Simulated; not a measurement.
## C$_{9}$H$_{12}$MoO$_{3}$: single-point calculation

The run: single-point calculation of C$_{9}$H$_{12}$MoO$_{3}$ (fac-Mo(C2H4)3(CO)3). Method and program: RKS PBE0-D4/def2-TZVP.

The geometry comes from this level: PBE-D4/def2-SVP.

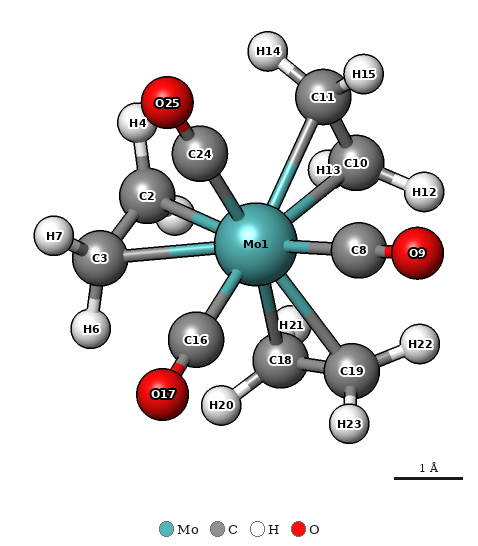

**Figure 1.** The structure (ball-and-stick view, seen at a tilt; atoms are numbered from 1 in the order of the input). Sticks mark near contacts. Bond lengths as drawn: C–C 1.39 Å, C–H 1.10 Å, C–Mo 1.99 to 2.47 Å and C–O 1.17 Å.

### Input file
```yaml
crystal:
  periodic: [false, false, false]
  atoms:
    - {symbol: Mo, position_ang: [-0.291806, -0.302138, -0.297201]}
    - {symbol: C, position_ang: [0.268164, -0.415229, 2.049829]}
    - {symbol: C, position_ang: [-1.119421, -0.491409, 2.020788]}
    - {symbol: H, position_ang: [0.867376, -1.330245, 2.174443]}
    - {symbol: H, position_ang: [0.770316, 0.530880, 2.302057]}
    - {symbol: H, position_ang: [-1.743906, 0.390774, 2.228408]}
    - {symbol: H, position_ang: [-1.634494, -1.461130, 2.100361]}
    - {symbol: C, position_ang: [-0.252471, -0.429938, -2.278835]}
    - {symbol: O, position_ang: [-0.255532, -0.544475, -3.439991]}
    - {symbol: C, position_ang: [2.044902, 0.295959, -0.421000]}
    - {symbol: C, position_ang: [2.039871, -1.093104, -0.471698]}
    - {symbol: H, position_ang: [2.159341, 0.880524, -1.346791]}
    - {symbol: H, position_ang: [2.287863, 0.819756, 0.515754]}
    - {symbol: H, position_ang: [2.257723, -1.697600, 0.421858]}
    - {symbol: H, position_ang: [2.128551, -1.624407, -1.431820]}
    - {symbol: C, position_ang: [-2.273793, -0.298022, -0.425808]}
    - {symbol: O, position_ang: [-3.434684, -0.321905, -0.540553]}
    - {symbol: C, position_ang: [-0.454017, 2.042055, 0.261490]}
    - {symbol: C, position_ang: [-0.506791, 2.012638, -1.127160]}
    - {symbol: H, position_ang: [-1.380724, 2.150341, 0.845712]}
    - {symbol: H, position_ang: [0.479338, 2.309601, 0.779295]}
    - {symbol: H, position_ang: [0.381988, 2.235398, -1.736891]}
    - {symbol: H, position_ang: [-1.469117, 2.075903, -1.658095]}
    - {symbol: C, position_ang: [-0.386837, -2.285658, -0.259790]}
    - {symbol: O, position_ang: [-0.481839, -3.448568, -0.264383]}
basis:
  gaussian: {orbitals: def2-TZVP, initial_orbitals: start.molden}
hamiltonian: {xc: pbe0, dispersion: d4}
scf: {omitted_lower_state_checks: [starts]}
output: {orbitals: {seedname: orbitals}}
```

Launch command:
```bash
dft run in.yaml --threads 4 --pin off --events-out ev --progress --plain --max-ram 9574MiB
```

### The program's output
```
Functional definition: PBE0
  name "PBE0"
  cite "Adamo & Barone, J. Chem. Phys. 110, 6158 (1999) doi:10.1063/1.478522"
  cite "Perdew, Burke & Ernzerhof, Phys. Rev. Lett. 77, 3865 (1996) doi:10.1103/PhysRevLett.77.3865"
  parent pbe
  parameter a = 0.25
  parameter kappa = 0.804
  parameter beta = 0.06672455060314922
  exchange = (1 - a)*pbe_x(kappa = kappa, mu = beta*pi^2/3) + a*exact_x
  correlation = pbe_c(beta = beta)
these checks for a lower state are left out or cut short: starts
2979 factors; their error is unknown
mean field evaluation 1: about -17505.9046 eV, gradient 2.2e2 eV
mean field evaluation 2: about -17513.9735 eV, gradient 7.6e0 eV
mean field evaluation 4: about -17514.1861 eV, gradient 7.1e-1 eV
mean field evaluation 8: about -17514.1869 eV, gradient 1.5e-5 eV
mean field -17514.18691270 eV, -643.6344974996 hartree, gradient 1.5e-5 eV, S^2 0.000000; 0 other end points of the search recorded, 0 dependent functions left out
reference -17514.18695898 eV, -643.6344992002 hartree; 52, 52 occupied and 432, 432 virtual orbitals, 2979 factors
Total energy: -17514.99421743 eV, -643.6641654010 hartree
Checks for a lower state left out: starts
```

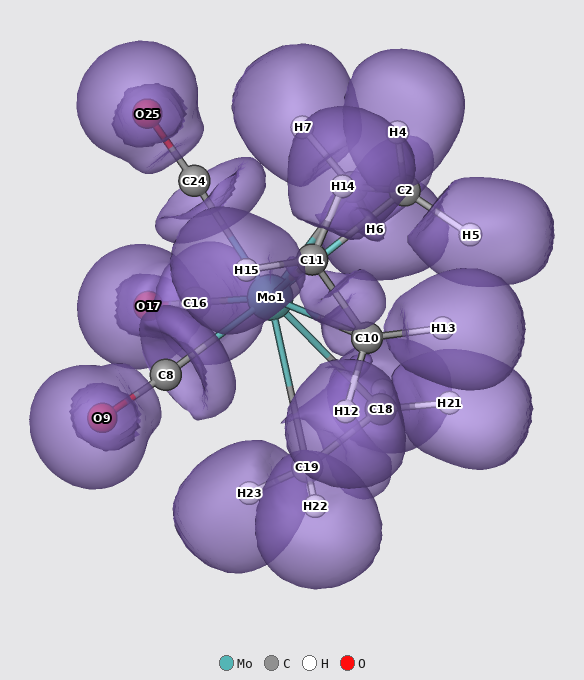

**Figure 2.** Isosurface of the ELF at 0.75 (purple), seen at an oblique angle. Only the valence region is drawn (cores and ρ < 0.01 e/Å³ removed). Profiles from the grid: C–O (1.17 Å): the ELF peaks at about 0.90 between the atoms (a multiple bond by its length, whose ELF region spreads away from the axis).

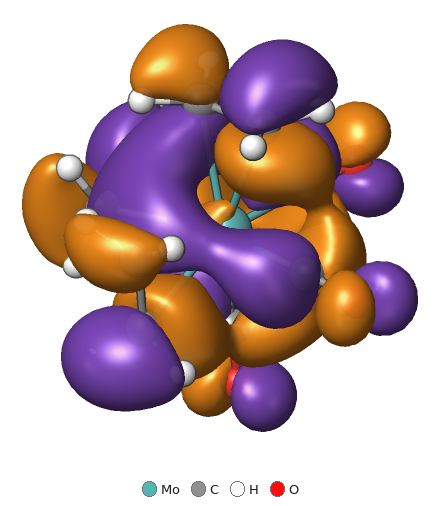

**Figure 3.** The LUMO at ±0.06 Å⁻³ᐟ² (orange and purple are the two phases), seen at an oblique angle. It is spread over the whole molecule. Its energy is −1.34 eV.

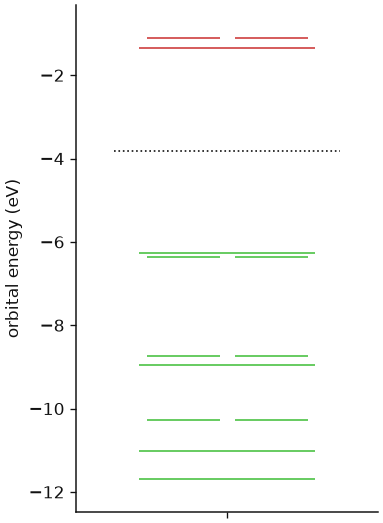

**Figure 4.** Orbital energies near the frontier; the dotted line parts filled from empty levels, and levels within 0.02 eV of each other stand side by side. Highest filled −6.28 eV, lowest empty −1.34 eV, 4.94 eV apart.

### Summary

| quantity | value |
| --- | --- |
| outcome | converged |
| total energy | −17514.9942 eV |
| mean-field energy | −17514.1870 eV |
| dispersion energy | −0.8073 eV |
| SCF solution under orbital rotations | stable |
| HOMO | −6.28 eV |
| LUMO | −1.34 eV |
| hardware | 4 threads of Intel Xeon @ 2.50GHz, 180 GiB of memory available, shared host |
| wall time | 2.8 min (CPU time 4.2 min) |
| peak memory | 2.8 GiB |
